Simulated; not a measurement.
**PH3+ (doublet): one geometry, many settings at a displaced geometry (v1)**

Aim: run PH3+ (doublet) at one geometry under a spread of methods and options, and see what each costs and gives.

Program: an electronic-structure code, Gaussian basis. Level of theory: the settings change from run to run. These are calculated values, not measurements.

10 further runs of the same task are left out: 3 that didn't finish, 7 set aside as unsound or not needed. Runs told in other sessions of the task aren't counted.

**1. The system**

The geometry is a PBE0/def2-TZVP stationary point (not a proven minimum) with its atoms shifted at random (size 0.040 Å).

4 atoms, charge 1, spin multiplicity 2.

Atoms are counted from 1 here; the program's logs count them from 0.

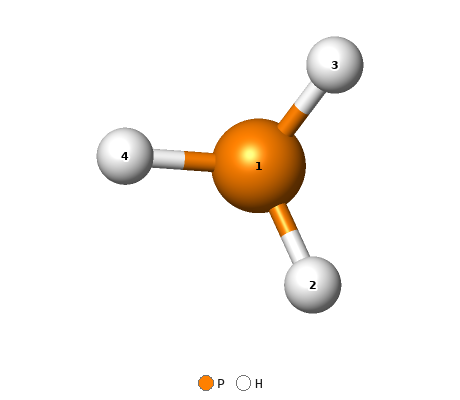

The structure; phosphorus orange, hydrogen white; atoms are numbered from 1 in the order of the file.

Coordinates:

```
P     0.0004   -0.0003   -0.0303
H     1.3535   -0.0019    0.3322
H    -0.6430    1.2097    0.2830
H    -0.7215   -1.1998    0.3161
```

**2. MP2 on ROHF/def2-TZVP**

in.yaml

```yaml
crystal:
  periodic: [false, false, false]
  atoms:
    - {symbol: P, position_ang: [0.000357, -0.000263, -0.030306]}
    - {symbol: H, position_ang: [1.353496, -0.001855, 0.332157]}
    - {symbol: H, position_ang: [-0.643001, 1.209734, 0.283047]}
    - {symbol: H, position_ang: [-0.721453, -1.199782, 0.316094]}
basis:
  gaussian: {orbitals: def2-TZVP}
total_charge: 1
magnetization: {spin_polarized: false, initial_magnetization: 1}
correlation: {method: mp2, electrons: outside_noble_gas}
output: {forces: true}
```

On the command line:

```
$ dft run in.yaml --threads 1 --pin off --events-out ev --progress --plain --max-ram 2393MiB
```

What it wrote:

```text
Functional definition: HF
  name "HF"
  cite "Fock, Z. Phys. 61, 126 (1930) doi:10.1007/BF01340294"
  parent pbe
  exchange = exact_x
  correlation = 0
364 factors; integrals over basis functions are off by at most 8.0e-4 eV
mean field evaluation 1: about -9310.0611 eV, gradient 1.1e1 eV
mean field evaluation 2: about -9310.0700 eV, gradient 1.1e1 eV
mean field evaluation 4: about -9310.7459 eV, gradient 1.2e0 eV
mean field evaluation 8: about -9310.7620 eV, gradient 3.9e-3 eV
mean field -9310.76195733 eV, -342.1641908707 hartree, gradient 2.0e-6 eV, S^2 0.750000; 0 other end points of the search recorded, 0 dependent functions left out
mean field evaluation 16: about -9310.8232 eV, gradient 1.1e0 eV
5 core orbitals not correlated: weight in the atoms' cores, before any rotation towards them, 1.000 or more for the frozen orbitals, at most 0.000 for the correlated occupied ones
reference -9310.76195733 eV, -342.1641908707 hartree; 4, 3 occupied and 46, 47 virtual orbitals, 364 factors
second order -3.32728647 eV of doubles, -0.04691216 eV of singles
the calculation of the forces begins
Total energy: -9314.13615597 eV, -342.2881903835 hartree
Atom 0 at     0.000357    -0.000263    -0.030306 Å, force    -0.385536    -0.535538     0.100039 eV/Å
Atom 1 at     1.353496    -0.001855     0.332157 Å, force    -0.154395    -0.071678     0.027126 eV/Å
Atom 2 at    -0.643001     1.209734     0.283047 Å, force     0.037356    -0.281926     0.017092 eV/Å
Atom 3 at    -0.721453    -1.199782     0.316094 Å, force     0.502575     0.889142    -0.144256 eV/Å
Dipole moment:    -0.008677    -0.007997     0.078828 e Å
```

Wall time 0.51 s (1 thread of Arm Neoverse V1, shared host).

**3. MRCISD+Q(relaxed)(1,3)/cc-pVDZ**

in.yaml, as its differences from that of step 2:

```diff
@@ -8,6 +8,5 @@
 basis:
-  gaussian: {orbitals: def2-TZVP}
+  gaussian: {orbitals: cc-pVDZ}
 total_charge: 1
 magnetization: {spin_polarized: false, initial_magnetization: 1}
-correlation: {method: mp2, electrons: outside_noble_gas}
-output: {forces: true}
+correlation: {method: fic_mrcisd_q_relaxed, electrons: outside_noble_gas, active_space: {window: {electrons: 1, orbitals: 3}}}
```

Launched as before.

What it wrote, cut to the lines that bear on the results:

```text
Functional definition: HF
  name "HF"
  cite "Fock, Z. Phys. 61, 126 (1930) doi:10.1007/BF01340294"
  parent pbe
[...]
319 factors; integrals over basis functions are off by at most 1.3e-3 eV
[...]
mean field -9310.41234069 eV, -342.1513426961 hartree, gradient 1.4e-6 eV, S^2 0.750000; 0 other end points of the search recorded, 0 dependent functions left out
reference -9310.41234069 eV, -342.1513426961 hartree; 9, 8 occupied and 24, 25 virtual orbitals, 319 factors
state -9310.41234069 eV, -342.1513426961 hartree
contracted CI cycle   1: correlation 0.00000000 eV, 0.0000000000 hartree, residual 1.44e1 eV
contracted CI cycle   2: correlation -3.40858080 eV, -0.1252630338 hartree, residual 2.04e0 eV
contracted CI cycle   3: correlation -3.49471223 eV, -0.1284283057 hartree, residual 5.09e-1 eV
contracted CI cycle   4: correlation -3.49962132 eV, -0.1286087115 hartree, residual 1.29e-1 eV
contracted CI cycle   5: correlation -3.49995401 eV, -0.1286209374 hartree, residual 3.80e-2 eV
contracted CI cycle   6: correlation -3.49998736 eV, -0.1286221632 hartree, residual 1.27e-2 eV
contracted CI cycle   7: correlation -3.49999125 eV, -0.1286223061 hartree, residual 4.28e-3 eV
contracted CI cycle   8: correlation -3.49999159 eV, -0.1286223187 hartree, residual 1.32e-3 eV
state -9310.41234069 eV, -342.1513426961 hartree; corrected -9314.15638054 eV, -342.2889336228 hartree
WARN: 2 active orbitals are nearly empty or full. The corrections depend on them more than the energy does, and are more stable in an active space without them
Total energy: -9314.15638054 eV, -342.2889336228 hartree
```

It took 0.51 s on 1 thread of Arm Neoverse V1, shared host.

From the report: 3 determinants; active occupations 1.00, 0.00, 0.00. The report marks this result as in doubt.

**4. CCSD on ROHF/def2-SVPD**

in.yaml, as its differences from that of step 3:

```diff
@@ -8,5 +8,6 @@
 basis:
-  gaussian: {orbitals: cc-pVDZ}
+  gaussian: {orbitals: def2-SVPD}
 total_charge: 1
 magnetization: {spin_polarized: false, initial_magnetization: 1}
-correlation: {method: fic_mrcisd_q_relaxed, electrons: outside_noble_gas, active_space: {window: {electrons: 1, orbitals: 3}}}
+correlation: {method: ccsd, electrons: all}
+output: {forces: true}
```

The command is unchanged.

What it wrote, cut to the lines that bear on the results:

```text
Functional definition: HF
  name "HF"
  cite "Fock, Z. Phys. 61, 126 (1930) doi:10.1007/BF01340294"
  parent pbe
[...]
457 factors; integrals over basis functions are off by at most 1.2e-3 eV
[...]
mean field -9307.60421209 eV, -342.0481458736 hartree, gradient 9.6e-7 eV, S^2 0.750000; 0 other end points of the search recorded, 0 dependent functions left out
reference -9307.60421209 eV, -342.0481458736 hartree; 9, 8 occupied and 39, 40 virtual orbitals, 457 factors
second order -3.25887054 eV of doubles, -0.04481668 eV of singles
cycle   1  -3.82665260 eV  change   -5.2e-1 eV  update   5.2e-2
[...]
cycle  10  -4.02740070 eV  change   -1.9e-6 eV  update   2.2e-6
[...]
Total energy: -9311.63161279 eV, -342.1961501196 hartree
Atom 0 at     0.000357    -0.000263    -0.030306 Å, force    -0.401394    -0.556269    -0.015686 eV/Å
Atom 1 at     1.353496    -0.001855     0.332157 Å, force     0.029640    -0.071390     0.071423 eV/Å
Atom 2 at    -0.643001     1.209734     0.283047 Å, force    -0.046949    -0.120415     0.053446 eV/Å
Atom 3 at    -0.721453    -1.199782     0.316094 Å, force     0.418703     0.748075    -0.109183 eV/Å
Dipole moment:    -0.007946    -0.007201     0.073575 e Å
```

It took 4.5 s on 1 thread of Arm Neoverse V1, shared host.

From the report: correlation -4.0274 eV; T1 0.012; largest double amplitude 0.03.

**5. CISD/STO-3G**

in.yaml, as its differences from that of step 4:

```diff
@@ -8,6 +8,7 @@
 basis:
-  gaussian: {orbitals: def2-SVPD}
+  gaussian: {orbitals: STO-3G}
 total_charge: 1
 magnetization: {spin_polarized: false, initial_magnetization: 1}
-correlation: {method: ccsd, electrons: all}
+correlation: {active_space: {ras: {orbitals: [3, 1, 3], electrons: 7, max_holes: 2, max_particles: 2}, fixed_orbitals: true}}
+accuracy: high
 output: {forces: true}
```

Launched as before.

What it wrote, cut to the lines that bear on the results:

```text
Functional definition: HF
  name "HF"
  cite "Fock, Z. Phys. 61, 126 (1930) doi:10.1007/BF01340294"
  parent pbe
[...]
181 factors; integrals over basis functions are off by at most 9.2e-9 eV
[...]
mean field -9208.09635286 eV, -338.3912994956 hartree, gradient 2.8e-8 eV, S^2 0.750000; 0 other end points of the search recorded, 0 dependent functions left out
reference -9208.09635286 eV, -338.3912994956 hartree; 9, 8 occupied and 3, 4 virtual orbitals, 181 factors
state -9209.64398415 eV, -338.4481738965 hartree
[...]
Total energy: -9209.64398415 eV, -338.4481738965 hartree
Atom 0 at     0.000357    -0.000263    -0.030306 Å, force    -0.514248    -0.723101    -0.416708 eV/Å
Atom 1 at     1.353496    -0.001855     0.332157 Å, force     0.243107    -0.071339     0.227489 eV/Å
Atom 2 at    -0.643001     1.209734     0.283047 Å, force    -0.141301     0.049399     0.197151 eV/Å
Atom 3 at    -0.721453    -1.199782     0.316094 Å, force     0.412442     0.745042    -0.007931 eV/Å
Dipole moment:    -0.009295    -0.009863     0.043666 e Å
```

Wall time 0.12 s (1 thread of Arm Neoverse V1, shared host).

From the report: 259 determinants.

**6. MP2 on UHF/cc-pVDZ**

in.yaml

```yaml
crystal:
  periodic: [false, false, false]
  atoms:
    - {symbol: P, position_ang: [0.000357, -0.000263, -0.030306]}
    - {symbol: H, position_ang: [1.353496, -0.001855, 0.332157]}
    - {symbol: H, position_ang: [-0.643001, 1.209734, 0.283047]}
    - {symbol: H, position_ang: [-0.721453, -1.199782, 0.316094]}
basis:
  gaussian: {orbitals: cc-pVDZ}
total_charge: 1
magnetization: {spin_polarized: true, initial_magnetization: 1}
correlation: {method: mp2, electrons: outside_noble_gas}
```

The command is unchanged.

What it wrote:

```text
Functional definition: HF
  name "HF"
  cite "Fock, Z. Phys. 61, 126 (1930) doi:10.1007/BF01340294"
  parent pbe
  exchange = exact_x
  correlation = 0
319 factors; integrals over basis functions are off by at most 1.3e-3 eV
mean field evaluation 1: about -9309.8632 eV, gradient 7.4e0 eV
mean field evaluation 2: about -9309.8859 eV, gradient 7.4e0 eV
mean field evaluation 4: about -9310.4768 eV, gradient 6.3e-1 eV
mean field evaluation 8: about -9310.4843 eV, gradient 2.4e-3 eV
mean field -9310.48431763 eV, -342.1539877999 hartree, gradient 1.2e-6 eV, S^2 0.757707; 0 other end points of the search recorded, 0 dependent functions left out
5 core orbitals not correlated: weight in the atoms' cores, before any rotation towards them, 1.000 or more for the frozen orbitals, at most 0.000 for the correlated occupied ones
reference -9310.48431763 eV, -342.1539877999 hartree; 4, 3 occupied and 24, 25 virtual orbitals, 319 factors
second order -2.84588948 eV of doubles, -0.00000000 eV of singles
Total energy: -9313.33020710 eV, -342.2585723091 hartree
```

Run time: 0.15 s. Hardware: 1 thread of Arm Neoverse V1, shared host.

From the report: ⟨S²⟩ of the determinant 0.758 (pure doublet: 0.75).

**7. CCSDT(Q) on UHF/6-31G**

in.yaml, as its differences from that of step 6:

```diff
@@ -8,5 +8,6 @@
 basis:
-  gaussian: {orbitals: cc-pVDZ}
+  gaussian: {orbitals: 6-31G}
 total_charge: 1
 magnetization: {spin_polarized: true, initial_magnetization: 1}
-correlation: {method: mp2, electrons: outside_noble_gas}
+correlation: {method: ccsdt_q, electrons: all}
+accuracy: high
```

Launched as before.

What it wrote, cut to the lines that bear on the results:

```text
Functional definition: HF
  name "HF"
  cite "Fock, Z. Phys. 61, 126 (1930) doi:10.1007/BF01340294"
  parent pbe
[...]
408 factors; integrals over basis functions are off by at most 3.7e-9 eV
[...]
mean field -9308.49606298 eV, -342.0809207894 hartree, gradient 2.2e-8 eV, S^2 0.758744; 0 other end points of the search recorded, 0 dependent functions left out
reference -9308.49606298 eV, -342.0809207894 hartree; 9, 8 occupied and 10, 11 virtual orbitals, 408 factors
second order -1.50814367 eV of doubles, -0.00000000 eV of singles
cycle   1  -1.85998697 eV  change   -3.5e-1 eV  update   4.9e-2
[...]
cycle  19  -2.07879591 eV  change   3.7e-10 eV  update   1.3e-9
perturbative correction -0.00063800 eV, -0.0000234461 hartree
Total energy: -9310.57549690 eV, -342.1573385762 hartree
```

Run time: 4.2 s. Hardware: 1 thread of Arm Neoverse V1, shared host.

From the report: ⟨S²⟩ of the determinant 0.759 (pure doublet: 0.75); correlation -2.0794 eV; T1 0.004; largest double amplitude 0.06.

**8. All runs side by side**

 † marks a result that the program doubts.

```tsv
level	correlated	functions	energy (eV)	time
MP2 on ROHF/def2-TZVP	outside noble gas	55	-9314.1362	0.51 s
MRCISD+Q(relaxed)(1,3)/cc-pVDZ †	outside noble gas	33	-9314.1564	0.51 s
CCSD on ROHF/def2-SVPD	all	48	-9311.6316	4.5 s
CISD/STO-3G	outside noble gas	12	-9209.6440	0.12 s
MP2 on UHF/cc-pVDZ	outside noble gas	33	-9313.3302	0.15 s
CCSDT(Q) on UHF/6-31G	all	19	-9310.5755	4.2 s
```

**9. Outcome**

```
quantity                          value
    runs                              6
quickest            CISD/STO-3G, 0.12 s
 slowest  CCSD on ROHF/def2-SVPD, 4.5 s
```

Total energies in different bases, with other cores or another treatment of relativity can't be set against each other. CCSD on ROHF/def2-SVPD took 38 times as long as CISD/STO-3G; the jobs differ in more than the method.
